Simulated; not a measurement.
# The CdS/CdSe superlattice along [001]: levels across the interface, part 2 of 3

How do the two sides of the CdS/CdSe superlattice along [001] line up? Spin–orbit coupling is left out of the bands throughout.

DFT, LDA, plane-wave PAW, scalar-relativistic; PAW set soft_1.

So far: Set-up; Relaxing the atoms.

## 3. Layer-resolved bands, DOS and potential

The main run: states along the in-plane path, weighed by the side they lie on, with the projected DOS and the planar potential.

The input, input.yaml:

```yaml
crystal:
  lattice:
    - [4.1789201833, 0.0, 0.0]
    - [0.0, 4.1789201833, 0.0]
    - [0.0, 0.0, 23.3370204307]
  atoms:
    - { symbol: Cd, position: [0.0, 0.0, 0.0002498545] }
    - { symbol: S, position: [0.5, 0.0, 0.0595146466] }
    - { symbol: Cd, position: [0.5, 0.5, 0.1186195931] }
    - { symbol: S, position: [0.0, 0.5, 0.1776443744] }
    - { symbol: Cd, position: [0.0, 0.0, 0.2367031318] }
    - { symbol: S, position: [0.5, 0.0, 0.2957618892] }
    - { symbol: Cd, position: [0.5, 0.5, 0.3547866704] }
    - { symbol: S, position: [0.0, 0.5, 0.413891617] }
    - { symbol: Cd, position: [0.0, 0.0, 0.473156409] }
    - { symbol: Se, position: [0.5, 0.0, 0.5389711269] }
    - { symbol: Cd, position: [0.5, 0.5, 0.6048381798] }
    - { symbol: Se, position: [0.0, 0.5, 0.6707889914] }
    - { symbol: Cd, position: [0.0, 0.0, 0.7367031318] }
    - { symbol: Se, position: [0.5, 0.0, 0.8026172722] }
    - { symbol: Cd, position: [0.5, 0.5, 0.8685680837] }
    - { symbol: Se, position: [0.0, 0.5, 0.9344351367] }
kpoints:
  mp_grid: { grid: [6, 6, 1] }
scf:
  occupations: { method: fermi_dirac, width: 0.02 }
  n_extra_bands: 21
hamiltonian:
  xc: lda
  pseudopotentials: { kind: paw, paw: { folder: soft_1 }, xc_functional: pbe }
output:
  forces: true
  stress: true
  write_potential: true
  volumetric_format: []
  dos:
    projected: true
    de: 0.05
    e_range: [-30, 12]
    nscf_kmesh: { grid: [10, 10, 2] }
    method: { smearing: { sigma: 0.1, scheme: gaussian } }
  eigenstates:
    kpoints:
      - [0.5, 0.5, 0.0]
      - [0.46428571, 0.46428571, 0.0]
      - [0.42857143, 0.42857143, 0.0]
      - [0.39285714, 0.39285714, 0.0]
      - [0.35714286, 0.35714286, 0.0]
      - [0.32142857, 0.32142857, 0.0]
      # [... 26 more points ...]
      - [0.5, 0.4, 0.0]
      - [0.5, 0.45, 0.0]
    e_range: [-8.0, 6.0]
    unfold:
      supercell_matrix: [[1, 0, 0], [0, 1, 0], [0, 0, 1]]
      layers: { axis: 3, edges: [0.11753, 0.2967, 0.61088, 0.7967] }
```

The run is started by

```sh
$ dft run input.yaml --threads 4 --pin off --max-ram 11264MiB --backend cpu --events-out ev --progress --plain --runs-dir out
```

Numbers of over 12 decimals in the logs are rounded to 6 here.

The log of the run:

```text
[...]
Crystal: 16 atoms, lattice volume = 407.543 Å³
Basis set: ecut = 420 eV, 7853 PW (Γ)
Bands: 145, of which v1, the nominal top of the filled ones, is band 124 counted from 1 (123 counted from 0)
Symmetry: 8 space group operations
[...]
k-points: 10 of 36
[...]
SCF iter   1: F=—  HF=-89966.492173 eV  |F-HF|=—  |Δ(HF+E_count)|=         —  Δρ=3.99e-2  dr2=6.68e0  ethr=3.10e-3  ⟨swp⟩=6.1  Hψ=5139  notcnv=0  defer=22
[...]
SCF iter   9: F=-89963.936286 eV  HF=-89963.936286 eV  |F-HF|=1.42e-8  |Δ(HF+E_count)|=   2.79e-7  Δρ=3.56e-6  dr2=6.85e-8  ethr=4.03e-11  ⟨swp⟩=15.4  Hψ=13415  notcnv=0
SCF 1 converged in 9 iterations: F = -89963.936286 eV  dr2 = 6.85e-8
[...]
NSCF: frozen V_eff on 42 k-points
[...]
SCF converged after 9 iterations
Free energy (F): -89963.936286 eV
[...]
Internal energy: -89963.936286 eV  (E = F + TS)
E sigma→0 (E₀):  -89963.936286 eV
Entropy (-TS):   -0.000000 eV (-0.000 meV/atom)
Fermi energy:    7.743661 eV
[...]
--- Forces (eV/Å), atoms counted from 1 ---
  atom   1  Cd     0.00000000     0.00000000    -0.01064342
  atom   2  S     -0.00000000     0.00000000    -0.00972984
  atom   3  Cd     0.00000000     0.00000000     0.00290201
  atom   4  S     -0.00000000     0.00000000     0.00280507
  atom   5  Cd     0.00000000     0.00000000     0.00000000
  atom   6  S     -0.00000000     0.00000000    -0.00280507
  atom   7  Cd     0.00000000     0.00000000    -0.00290201
  atom   8  S     -0.00000000     0.00000000     0.00972984
  atom   9  Cd     0.00000000     0.00000000     0.01064342
  atom  10  Se    -0.00000000     0.00000000     0.00962356
  atom  11  Cd     0.00000000     0.00000000    -0.00334898
  atom  12  Se    -0.00000000     0.00000000    -0.00349971
  atom  13  Cd     0.00000000     0.00000000     0.00000000
  atom  14  Se    -0.00000000     0.00000000     0.00349971
  atom  15  Cd     0.00000000     0.00000000     0.00334898
  atom  16  Se    -0.00000000     0.00000000    -0.00962356
  max |Σ_I F_I| component: 1.23e-23 eV/Å
--- Stress (GPa, compression-positive) ---
       -0.169001       0.000000       0.000000
        0.000000      -0.169001       0.000000
        0.000000       0.000000      -0.004563
  P = ⅓ Tr σ = -0.1142 GPa (-1.142 kbar)
--- Band table (eV; the first three rows and the last of 10) ---
  k-point 0: bands = [... 120 lower, 7.0484, 7.3697, 7.4504, 7.4504, 8.0215, 9.3759, 9.3826, 10.3741, ... 17 higher]
  k-point 1: bands = [... 120 lower, 7.0333, 7.0775, 7.1047, 7.3840, 9.1585, 9.5805, 9.5907, 10.6882, ... 17 higher]
  k-point 2: bands = [... 120 lower, 6.6663, 6.7130, 6.9511, 7.1641, 9.9113, 9.9251, 10.2000, 10.2095, ... 17 higher]
  k-point 9: bands = [... 120 lower, 5.3754, 5.3792, 5.4032, 5.4032, 10.4226, 10.4226, 11.1987, 11.1987, ... 17 higher]
```

It took 5.3 min on 4 threads of AMD EPYC (Zen 3), shared host; peak memory 2.5 GiB.

Reading the cycles: dr2 is the Hartree energy of the density residual (eV), the measure of convergence; HF is the Harris–Foulkes estimate of the energy, which meets the free energy F at convergence.

Numbers from this step:

```
gap on the k-mesh                              : 0.5711 eV
zero of energy                                 : valence-band maximum
share of occupied states in no projected shell : 0.0113 of the occupied states in the window
```

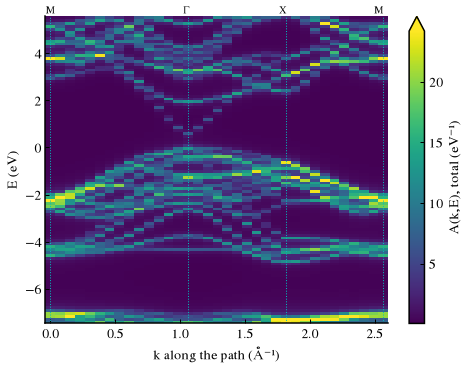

A(k,E), total over k along the path and E. Zero: valence-band maximum.

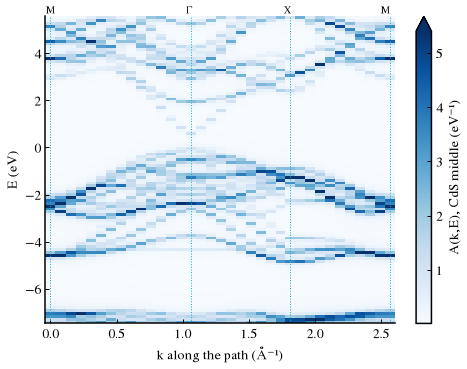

A(k,E), CdS middle over k along the path and E. Zero: valence-band maximum.

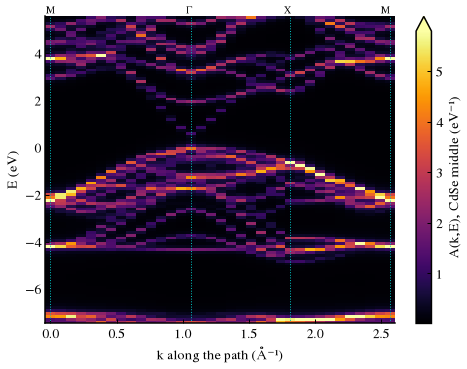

A(k,E), CdSe middle over k along the path and E. Zero: valence-band maximum.

Peaks of A(k,E) at the labelled points: for each region the eleven nearest the zero at most, each over 6 % of that point's highest, less those above the energy where the solved bands run out; weight and spread sum the levels within three half widths or 0.3 eV, so near peaks share levels. Peaks of the spectral function, the first 40 of 95 rows:

| point | weight on | E (eV) | A (1/eV) | weight near the peak | rms spread of levels (eV) |
| --- | --- | --- | --- | --- | --- |
| M | total | -4.55 | 18.86 | 5 | 0.091 |
| M | total | -4.37 | 15.38 | 8 | 0.162 |
| M | total | -4.19 | 18.93 | 5 | 0.093 |
| M | total | -2.67 | 14.71 | 6 | 0.104 |
| M | total | -2.41 | 21.53 | 12 | 0.148 |
| M | total | -2.27 | 38.84 | 14 | 0.149 |
| M | total | -2.07 | 26.47 | 10 | 0.101 |
| M | total | 2.97 | 12.93 | 2 | 0 |
| M | total | 3.77 | 33.4 | 6 | 0.02 |
| M | total | 4.39 | 14.5 | 4 | 0.058 |
| M | total | 4.49 | 14.24 | 4 | 0.058 |
| M | CdS middle | -6.99 | 4.894 | 1.498 | 0.081 |
| M | CdS middle | -4.55 | 8.859 | 1.518 | 0.032 |
| M | CdS middle | -2.67 | 5.481 | 1.947 | 0.106 |
| M | CdS middle | -2.49 | 5.664 | 2.677 | 0.149 |
| M | CdS middle | -2.43 | 5.282 | 2.677 | 0.149 |
| M | CdS middle | -2.27 | 5.03 | 2.238 | 0.145 |
| M | CdS middle | -2.07 | 2.564 | 1.085 | 0.098 |
| M | CdS middle | 2.97 | 1.654 | 0.254 | 0 |
| M | CdS middle | 3.79 | 5.739 | 0.954 | 0.014 |
| M | CdS middle | 4.51 | 4.521 | 0.867 | 0.042 |
| M | CdS middle | 5.15 | 3.723 | 0.913 | 0.043 |
| M | CdSe middle | -7.09 | 6.862 | 1.457 | 0.054 |
| M | CdSe middle | -4.19 | 8.353 | 1.396 | 0.02 |
| M | CdSe middle | -2.25 | 9.476 | 2.793 | 0.12 |
| M | CdSe middle | -2.07 | 7.032 | 2.61 | 0.099 |
| M | CdSe middle | 2.97 | 3.027 | 0.469 | 0 |
| M | CdSe middle | 3.79 | 7.553 | 1.283 | 0.015 |
| M | CdSe middle | 4.39 | 1.717 | 0.524 | 0.059 |
| M | CdSe middle | 4.49 | 2.13 | 0.524 | 0.059 |
| M | CdSe middle | 5.09 | 2.792 | 0.592 | 0.04 |
| Γ | total | -2.65 | 13.1 | 2 | 0.004 |
| Γ | total | -2.35 | 13.53 | 4 | 0.149 |
| Γ | total | -1.99 | 13.76 | 4 | 0.126 |
| Γ | total | -1.75 | 13.39 | 4 | 0.126 |
| Γ | total | -1.29 | 24.31 | 6 | 0.065 |
| Γ | total | -1.17 | 16.46 | 6 | 0.065 |
| Γ | total | -0.55 | 14.08 | 4 | 0.077 |
| Γ | total | -0.41 | 14.46 | 4 | 0.077 |
| Γ | total | -0.01 | 14.97 | 3 | 0.038 |

The DOS has structure finer than the step of the table below, so its rows give means over 2 eV, whole bins alone (the curve runs from -14.6 to 6.12 eV). Peaks (eV: height): total -12.4: 41.9, -7.9: 131, -7.6: 136, -4.3: 19.0; Cd 4d -7.9: 123, -7.6: 134; S 3p -4.4: 6.38, -2.1: 8.05, -1.7: 7.94, -1.3: 7.32; Se 4p -7.9: 3.90, -4.3: 6.80, -1.6: 7.47, -1.2: 7.53; Se 4s -12.4: 21.7.

* holds the states left over by the projection beside any projected weight of its own. Table of DOS by E, zero at the valence-band maximum; means over each step; 7 of 8 lines; values in states/eV/cell:

| E (eV) | total | Cd 4d | S 3p | Se 4p | Se 4s | S 3s | Cd 5s |
| --- | --- | --- | --- | --- | --- | --- | --- |
| -12 | 8.00 | 0.611 | 0.00444 | 0.00550 | 3.40 | 3.26 | 0.682 |
| -10 | 0 | 0 | 0 | 0 | 0 | 0 | 0 |
| -8 | 39.4 | 37.4 | 0.737 | 0.591 | 0.185 | 0.197 | 0.211 |
| -6 | 0.597 | 0.526 | 0.00369 | 0.00186 | 0.0139 | 0.0436 | 0.00612 |
| -4 | 6.93 | 0.334 | 2.25 | 2.07 | 0.117 | 0.145 | 1.92 |
| -2 | 13.6 | 0.764 | 6.22 | 5.47 | 0.0711 | 0.0751 | 0.349 |
| 0 | 3.52 | 0.234 | 1.08 | 2.06 | 0.00617 | 0.00578 | 0.0269 |
| 2 | 1.78 | 0.00715 | 0.199 | 0.235 | 0.0844 | 0.109 | 0.899 |
| 4 | 8.71 | 0.0250 | 0.829 | 0.856 | 0.0939 | 0.124 | 2.79 |

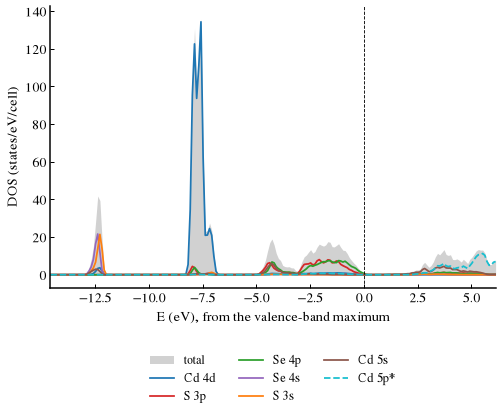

DOS, plotted against E.

This run's widths, added to any smearing of the DOS itself: Gaussian 0.1 eV, Lorentzian 0.05 eV plus 0.03 an eV of depth. Intensity against binding energy, zero at the valence-band maximum; values in % of the maximum within 13 eV:

| binding energy (eV) | 21.2 eV | 100 eV | 1253.6 eV | 1486.7 eV | 5950 eV |
| --- | --- | --- | --- | --- | --- |
| 0 | 2.68 | 1.01 | 0.486 | 0.507 | 0.840 |
| 2 | 25.7 | 16.1 | 4.08 | 4.20 | 6.95 |
| 4 | 12.6 | 7.76 | 2.86 | 3.01 | 6.85 |
| 6 | 1.81 | 1.82 | 1.67 | 1.68 | 1.79 |
| 8 | 73.1 | 72.6 | 70.8 | 70.8 | 70.8 |
| 10 | 0.859 | 1.08 | 0.919 | 0.928 | 1.17 |
| 12 | - | 9.30 | 3.78 | 4.09 | 12.2 |
| 14 | - | 0.596 | 0.308 | 0.328 | 0.867 |

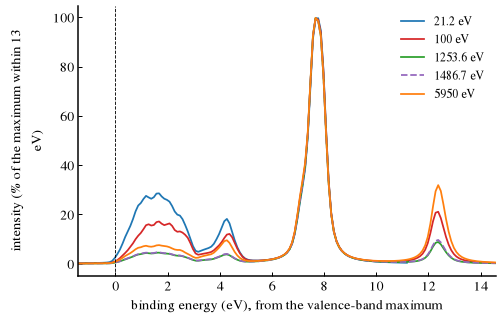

Intensity against binding energy.

Maxima picked by a test of local sharpness, so broad peaks and shoulders can be missing; peaks within 0.45 eV of a curve's cut are left out. Valence peaks, by row:

| photon energy (eV) | binding energy (eV) | height (% of the maximum within 13 eV) | main shell | its share (%) |
| --- | --- | --- | --- | --- |
| 21.2 | 7.701 | 100 | Cd 4d | 95.24 |
| 21.2 | 4.251 | 18.3 | Se 4p | 65.28 |
| 21.2 | 1.651 | 28.79 | Se 4p | 61.49 |
| 21.2 | 1.201 | 27.57 | Se 4p | 63.17 |
| 100 | 12.35 | 21.41 | S 3s | 56.47 |
| 100 | 7.701 | 100 | Cd 4d | 96.93 |
| 100 | 4.351 | 12.22 | S 3p | 67.19 |
| 100 | 2.051 | 16.39 | S 3p | 77.51 |
| 100 | 1.651 | 17.28 | S 3p | 75.99 |
| 100 | 1.251 | 16.09 | S 3p | 75.57 |
| 1254 | 12.35 | 8.91 | Se 4s | 39.03 |
| 1254 | 7.701 | 100 | Cd 4d | 99.27 |
| 1487 | 12.35 | 9.743 | Se 4s | 41.11 |
| 1487 | 7.701 | 100 | Cd 4d | 99.22 |
| 1487 | 4.251 | 4.026 | Se 4p | 39.27 |
| 5950 | 12.35 | 31.9 | Se 4s | 59.92 |
| 5950 | 7.701 | 100 | Cd 4d | 98.08 |
| 5950 | 4.251 | 9.613 | Cd 5s | 43.86 |
| 5950 | 1.651 | 7.58 | Se 4p | 65.43 |
| 5950 | 1.151 | 7.321 | Se 4p | 68.24 |

The planar mean, electrostatic potential oscillates, so the rows of the table below give means over windows of 2 Å about each position, cut where the curve ends. Its maxima inside the range that stand out by 2 % of the span (Å: eV): 0.6: -1.32, 2.2: -1.33, 3.4: -1.34, 5.0: -1.33, 6.1: -1.34, 7.7: -1.34, 8.9: -1.34, 10.5: -1.33, 12.5: 0.734, 15.6: 0.719, 18.7: 0.709, 21.9: 0.707. Its minima: 1.5: -2.35, 2.8: -2.14, 4.1: -2.35, 5.5: -2.14, 6.9: -2.35, 8.3: -2.13, 9.6: -2.35, 11.1: -2.11, 14.1: -2.11, 17.2: -2.12, 20.3: -2.12.

From the valence-band maximum. The planar mean, electrostatic potential by z; means over each step:

| z (Å) | planar mean, electrostatic potential (eV) |
| --- | --- |
| 0 | -1.71 |
| 2 | -1.96 |
| 4 | -1.87 |
| 6 | -1.87 |
| 8 | -1.78 |
| 10 | -1.92 |
| 12 | -0.506 |
| 14 | -1.22 |
| 16 | -0.318 |
| 18 | -0.669 |
| 20 | -1.16 |
| 22 | -0.240 |

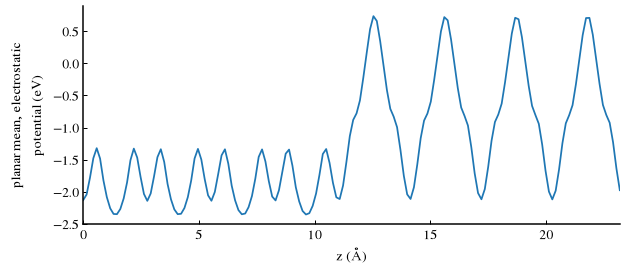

Planar mean, electrostatic potential against z.

The intensity has structure finer than the step of the table below, so its rows give means over 1 eV, whole bins alone (the curve runs from -14.6 to 1.42 eV). Peaks (eV: height): S K-beta -1.8: 100.0; S K-beta, E along x -1.8: 100; S K-beta, E along y -1.8: 100; S K-beta, E along z -1.7: 99.2; S L2,3 -12.3: 99.5.

Shapes are the site's partial DOS without matrix elements, which overweights lines from ligand s bands. The intensity by emission energy less the core level's binding energy, zero at the valence-band maximum; means over each step; 7 of 10 lines; values in % of the unpolarised maximum:

| emission energy less the core level's binding energy (eV) | S K-beta | S K-beta, E along x | S K-beta, E along y | S K-beta, E along z | S L2,3 | Se K-beta valence | Se K-beta valence, E along x |
| --- | --- | --- | --- | --- | --- | --- | --- |
| -14 | 0.390 | 0.394 | 0.394 | 0.382 | 4.68 | 1.99 | 1.98 |
| -13 | 0.529 | 0.533 | 0.533 | 0.519 | 43.4 | 2.48 | 2.47 |
| -12 | 0.696 | 0.705 | 0.705 | 0.679 | 71.7 | 3.16 | 3.14 |
| -11 | 0.933 | 0.952 | 0.952 | 0.895 | 9.34 | 4.22 | 4.18 |
| -10 | 1.60 | 1.65 | 1.65 | 1.51 | 2.04 | 6.17 | 6.09 |
| -9 | 4.84 | 5.04 | 5.04 | 4.42 | 1.10 | 9.97 | 9.81 |
| -8 | 13.6 | 14.1 | 14.1 | 12.7 | 2.87 | 14.9 | 14.6 |
| -7 | 8.29 | 8.47 | 8.47 | 7.94 | 6.74 | 17.2 | 16.9 |
| -6 | 7.02 | 7.27 | 7.27 | 6.51 | 1.16 | 22.1 | 21.7 |
| -5 | 25.0 | 26.3 | 26.3 | 22.4 | 1.29 | 36.7 | 36.1 |
| -4 | 42.8 | 43.6 | 43.6 | 41.4 | 3.59 | 55.7 | 55.2 |
| -3 | 58.4 | 58.1 | 58.1 | 58.9 | 2.75 | 74.3 | 74.2 |
| -2 | 95.2 | 95.5 | 95.5 | 94.5 | 1.70 | 95.3 | 95.3 |
| -1 | 73.8 | 71.4 | 71.4 | 78.7 | 0.717 | 91.5 | 92.3 |
| 0 | 22.7 | 20.9 | 20.9 | 26.3 | 0.174 | 58.6 | 59.9 |

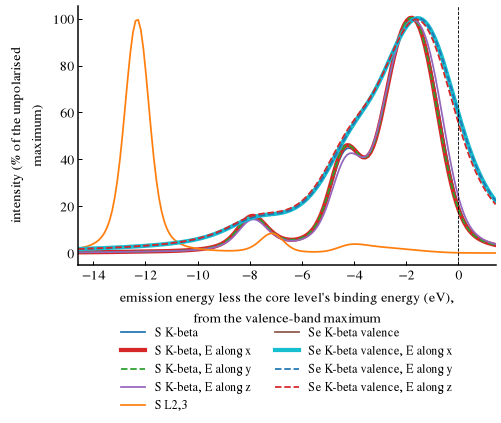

Intensity, plotted against emission energy less the core level's binding energy.

The broadened DOS, unweighted empty DOS by E, zero at the valence-band maximum; read off at these points:

| E (eV) | broadened DOS, unweighted empty DOS (states/eV/cell) |
| --- | --- |
| 0.00 | 8.0e-4 |
| 0.50 | 0.0183 |
| 1.00 | 0.109 |
| 1.50 | 0.362 |
| 2.00 | 1.03 |
| 2.50 | 3.04 |
| 3.00 | 5.67 |
| 3.50 | 10.4 |
| 3.67 | 11.1 |
| 4.00 | 9.93 |
| 4.50 | 7.70 |
| 5.00 | 9.42 |
| 5.37 | 11.9 |

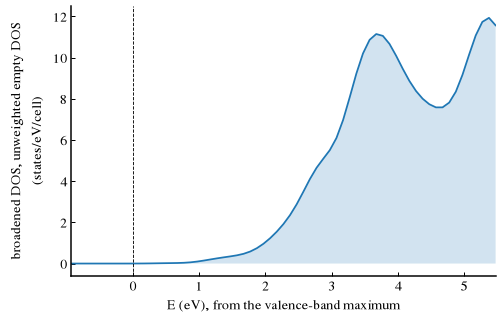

Broadened DOS, unweighted empty DOS against E.

Recipe: projected DOS times atomic cross section and asymmetry factor (unpolarised light, 54.7° from the beam), occupied states only, Fermi edge at 20 K, a Lorentzian width of 0.05 eV growing by 0.03 eV per eV of binding energy, and a resolution of 0.1 eV. Curves are cut 10 eV under the photon energy, above any shell that the free atom's threshold puts out of reach, or at the lower edge of the window: 11.2 eV at 21.2 eV, 14.6 eV at 100 eV, 14.6 eV at 1253.6 eV, 14.6 eV at 1486.7 eV and 14.6 eV at 5950 eV. A star in tables and legends marks shells that hold the states left over by the projection (1.1 % of the filled ones), a stand-in for orbitals that the files don't project on. Matrix elements of the solid and inelastic losses aren't modelled, nor non-dipole terms, which matter above 3 keV.

Share of each shell in the spectrum's area (%), by photon energy:

| shell | 21.2 eV | 100 eV | 1253.6 eV | 1486.7 eV | 5950 eV |
| --- | --- | --- | --- | --- | --- |
| Cd 5s | 0.0 | 1.1 | 0.8 | 1.0 | 4.2 |
| Cd 4d | 54.1 | 59.6 | 85.5 | 84.6 | 65.5 |
| S 3s | 0.0 | 7.5 | 2.8 | 3.0 | 6.4 |
| S 3p | 15.9 | 22.8 | 2.3 | 2.2 | 1.3 |
| Se 4s | 0.0 | 4.2 | 3.0 | 3.4 | 12.6 |
| Se 4p | 29.8 | 4.7 | 5.4 | 5.8 | 9.7 |

Regions along c: CdS middle from 2.7 to 6.9 Å, CdSe middle from 14.3 to 18.6 Å.

The largest force component on a free atom is 0.011 eV/Å, so the atoms are at rest for these settings too.

(Continued in part 3 of 3.)

[Logs are printed without paths, hosts, clocks, repeated set-up lines and the standing remarks that a program may print on its own settings, such as how far it seeks lower states.]

[Hosts, paths, dates, database ids (printed as entryN), source tags and the programs' standing remarks are cut or masked in the printed files.]

[Maps of the electrostatic potential energy from the program leave out the sawtooth potential of an applied field or a dipole correction, so their vacuum need not be flat; work functions include it.]
